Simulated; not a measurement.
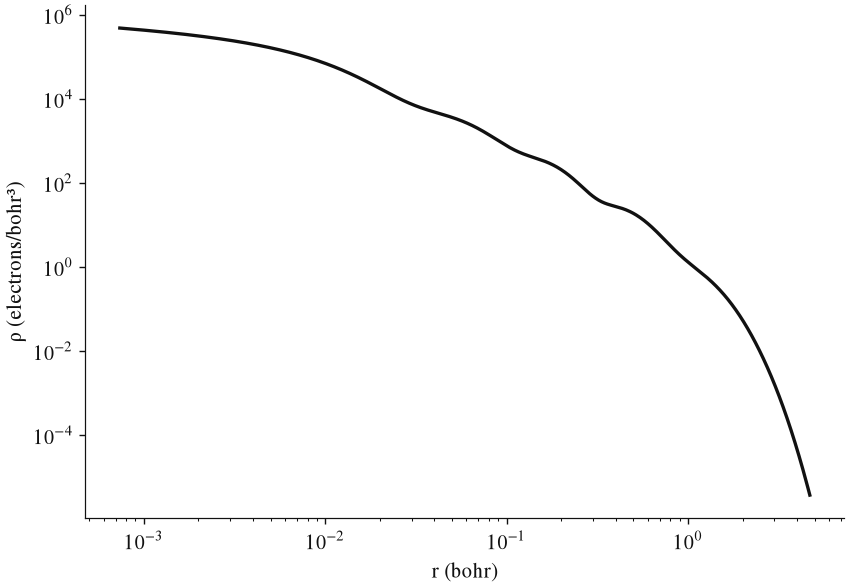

The electron density ρ(r) on a logarithmic scale. The density falls from 480000 electrons/bohr³ at the inner end (r = 0.00074 bohr) to 0.001 at r = 3.14 bohr, a common measure of the size of an atom or ion. The steps in the slope mark the shells; the radial density has its minima at 0.027, 0.11 and 0.34 bohr.

**Er³⁺: atomic calculation**

- system: the erbium ion Er³⁺ in the configuration [Xe] 4f11 (open shells shared over both j by 2j + 1).
- method: Dirac Kohn-Sham, PBE, spin-unpolarised, spherical densities, finite nucleus (the in-house radial solver)

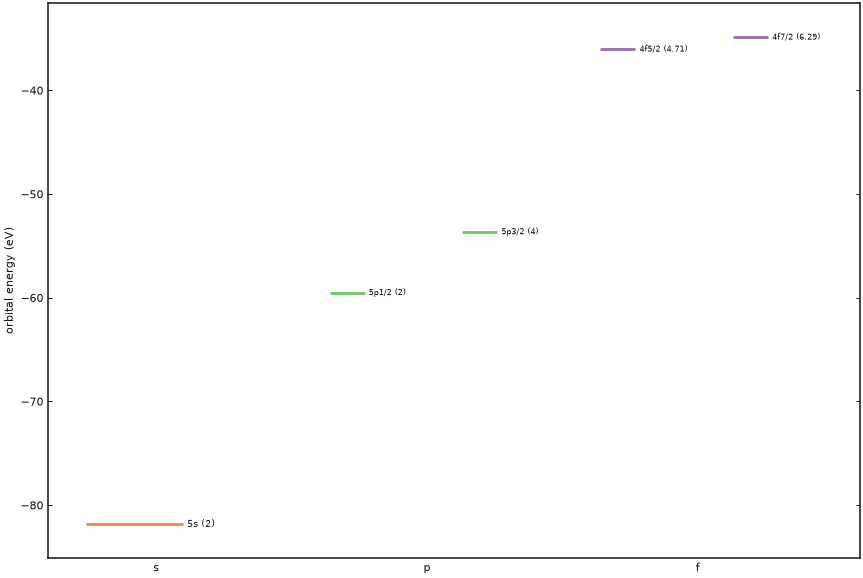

The outer levels are drawn (occupations in brackets, the lower j at the left of each column). The highest occupied level is 4f7/2 at −34.9 eV. From the top down the occupied levels run 4f7/2 (−34.9 eV), 4f5/2 (−36.0 eV), 5p3/2 (−53.6 eV), 5p1/2 (−59.5 eV), 5s (−81.8 eV). Spin-orbit splittings: 4f 1.16 eV, 5p 5.87 eV.

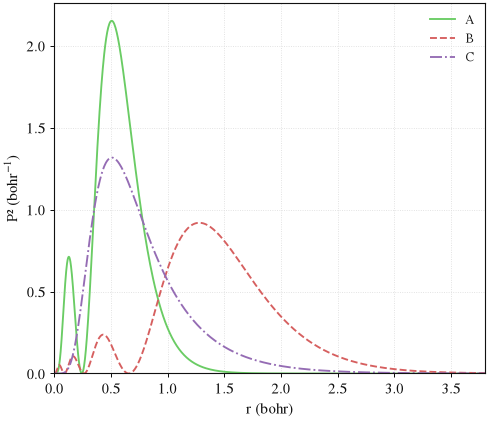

The radial probability densities P² (large components) of 4d3/2, 4f7/2 and 5p3/2. A is 4d3/2; B is 5p3/2; C is 4f7/2. 4d3/2: outer maximum at 0.506 bohr, ⟨r⟩ = 0.576 bohr, 1 node, eigenvalue −203.0 eV; 4f7/2: outer maximum at 0.508 bohr, ⟨r⟩ = 0.773 bohr, 0 nodes, eigenvalue −34.9 eV; 5p3/2: outer maximum at 1.28 bohr, ⟨r⟩ = 1.46 bohr, 3 nodes, eigenvalue −53.6 eV.

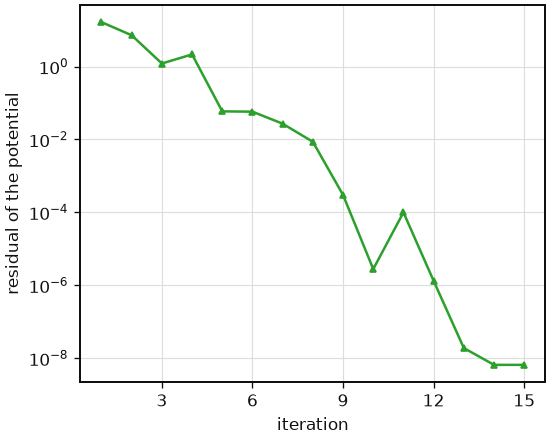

Convergence: residual of the potential against the iteration. The residual comes down, with one marked jump up, by a factor of about 40, at step 11. It goes from 16 to 6.6×10⁻⁹ in 15 steps.

Input and output of the run follow.

## Input file
```
Z 68
configuration [Xe] 4f11
relativity Dirac
functional pbe,pbe
spin unpolarised
j_filling average
nucleus finite rms 5.2516 fm
c 137.035999084
```

Energies in input and log are in hartree, lengths in bohr (the nuclear radius in fm).

The run was one of a batch that the task file lists, launched with:
```bash
python <driver script> task.json out
```

## Log
```
1s1/2   1   2.0000       -2106.71781985
2s1/2   1   2.0000        -354.74884759
2p1/2   1   2.0000        -337.98233215
2p3/2   1   4.0000        -304.29046298
3s1/2   1   2.0000         -80.45141010
3p1/2   1   2.0000         -73.08587382
3p3/2   1   4.0000         -66.01013920
3d3/2   1   4.0000         -53.39981094
3d5/2   1   6.0000         -51.85363417
4s1/2   1   2.0000         -16.85584028
4p1/2   1   2.0000         -13.90965215
4p3/2   1   4.0000         -12.31346957
4d3/2   1   4.0000          -7.46008062
4d5/2   1   6.0000          -7.16919463
4f5/2   1   4.7143          -1.32432924
4f7/2   1   6.2857          -1.28177983
5s1/2   1   2.0000          -3.00735999
5p1/2   1   2.0000          -2.18709211
5p3/2   1   4.0000          -1.97132867
Etot -13096.739097070988
Ekin 14452.643826516723
Encl -32325.36662776978
Eh 5054.216045349609
Exc -278.2323411675389
err 6.571757795145628e-09
it 15
```

## Orbitals

```
orbital  occupation  energy (eV)  ⟨r⟩ (bohr)  outer maximum (bohr)
     1s           2     −57326.7     0.02037                0.0129
     2s           2      −9653.2     0.08590                0.0734
  2p1/2           2      −9197.0     0.07147                0.0551
  2p3/2           4      −8280.2     0.07875                0.0613
     3s           2      −2189.2      0.2249                 0.207
  3p1/2           2      −1988.8      0.2146                 0.195
  3p3/2           4      −1796.2      0.2283                 0.208
  3d3/2           4      −1453.1      0.2013                 0.164
  3d5/2           6      −1411.0      0.2055                 0.168
     4s           2     −458.671      0.5077                 0.474
  4p1/2           2     −378.501      0.5166                 0.476
  4p3/2           4     −335.067      0.5479                 0.504
  4d3/2           4     −202.999      0.5757                 0.506
  4d5/2           6     −195.084      0.5868                 0.515
     5s           2      −81.834       1.230                  1.10
  5p1/2           2      −59.514       1.368                  1.20
  5p3/2           4      −53.643       1.462                  1.28
  4f5/2       4.714      −36.037      0.7600                 0.503
  4f7/2       6.286      −34.879      0.7727                 0.508
```

## Key numbers

```
                       quantity                      value
                        outcome                  converged
                   total energy        −13096.7391 hartree
                 kinetic energy         14452.6438 hartree
        electron–nucleus energy        −32325.3666 hartree
                 Hartree energy          5054.2160 hartree
    exchange–correlation energy        −278.232341 hartree
radius at density 0.001 e/bohr³                  3.14 bohr
                 SCF iterations                         15
                       hardware  1 CPU thread, shared host
```

The run behind this took 0.14 s on one thread (processor not recorded).
